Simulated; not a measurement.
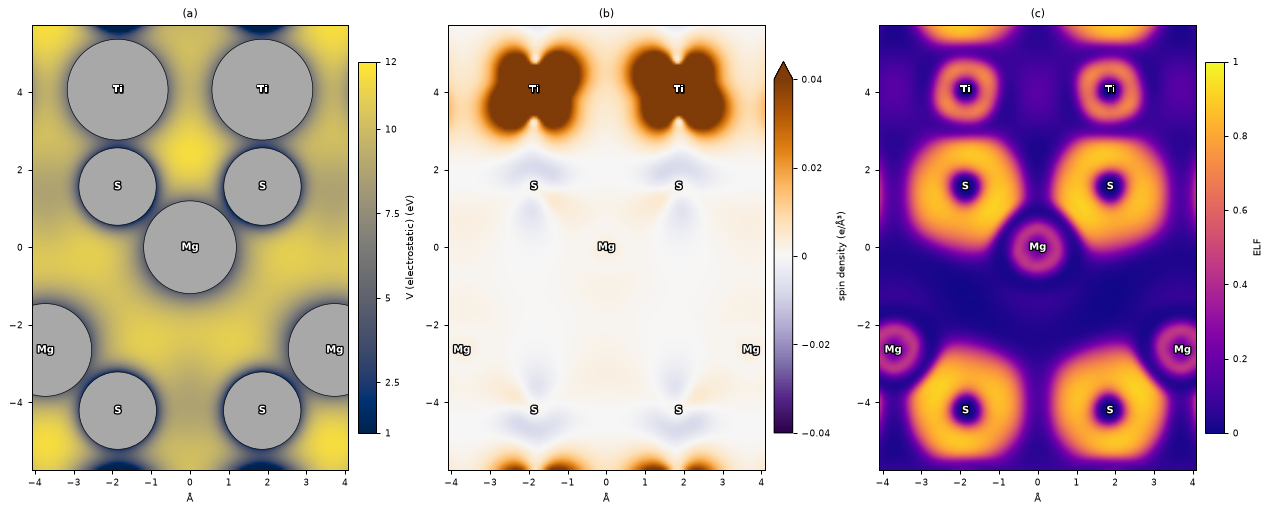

Figure. YMgTiS$_{4}$. (a) electrostatic potential (local pseudopotential plus Hartree) felt by an electron; (b) spin density; (c) ELF on the (010) plane of the conventional cell. Grey discs cover the atomic cores in the potential map.

Space group Imma; a structure from a database of computed crystals, not necessarily the ambient phase; spin-polarised.

Method: DFT, PBE, plane-wave PAW, default files, scalar-relativistic.

```
Y Mg Ti S
1.0
     7.46415    0.00000    0.00000
     0.00000    7.77095    0.00000
     0.00000    0.00000   10.77953
Y Mg Ti S
4 4 4 16
Direct
  0.50000 0.00000 0.00000
  0.00000 0.50000 0.50000
  0.00000 0.00000 0.50000
  0.50000 0.50000 0.00000
  0.00000 0.25000 0.87292
  0.50000 0.75000 0.37292
  0.00000 0.75000 0.12708
  0.50000 0.25000 0.62708
  0.75000 0.25000 0.25000
  0.25000 0.75000 0.75000
  0.25000 0.25000 0.25000
  0.75000 0.75000 0.75000
  0.50000 0.47383 0.25341
  0.00000 0.97383 0.75341
  0.24960 0.25000 0.48190
  0.74960 0.75000 0.98190
  0.75040 0.25000 0.48190
  0.25040 0.75000 0.98190
  0.00000 0.47383 0.24659
  0.50000 0.97383 0.74659
  0.74960 0.25000 0.01810
  0.24960 0.75000 0.51810
  0.50000 0.02617 0.25341
  0.00000 0.52617 0.75341
  0.00000 0.02617 0.24659
  0.50000 0.52617 0.74659
  0.25040 0.25000 0.01810
  0.75040 0.75000 0.51810
```

### Describe what can be read from this map.

- The plane passes through Mg, Ti and S nuclei.
- Mg–S (2.44 Å): the ELF peaks at about 0.90 in the valence shell of S, 0.9 Å from its nucleus, and is about 0.80 at the midpoint.
- Ti–S (2.50 Å): the ELF peaks at about 0.90 in the valence shell of S, 0.8 Å from its nucleus, and is about 0.50 at the midpoint.
- The features right at Ti lie inside the PAW spheres, where the map follows smoothed inner orbitals and isn't to be read closely.
- The spin density sits on Ti: +0.7 μB (×4) in one cell of 28 atoms: parallel moments (a ferromagnetic arrangement) in this solution. The cell of the calculation (14 atoms) carries 2.0 μB of net spin moment.
- Outside the cores the potential energy rises away from the atoms and is highest about 2.1 Å from the nearest atoms; its zero is arbitrary.

### Metal or insulator at this level of theory?

It is gapless in this calculation (a metal or semimetal); semilocal functionals without U, or without the true magnetic order, often close the gap of such compounds.

Run time: the run behind this (14 atoms in its input) took 3.1 min of wall time on one thread of Arm Neoverse V1, with a peak memory of 1.3 GiB. The command was `dft run input.yaml --threads 1 --pin off --max-ram 3072MiB --backend cpu --events-out ev --progress --plain --runs-dir out`. The host was shared, and the program was a development build.
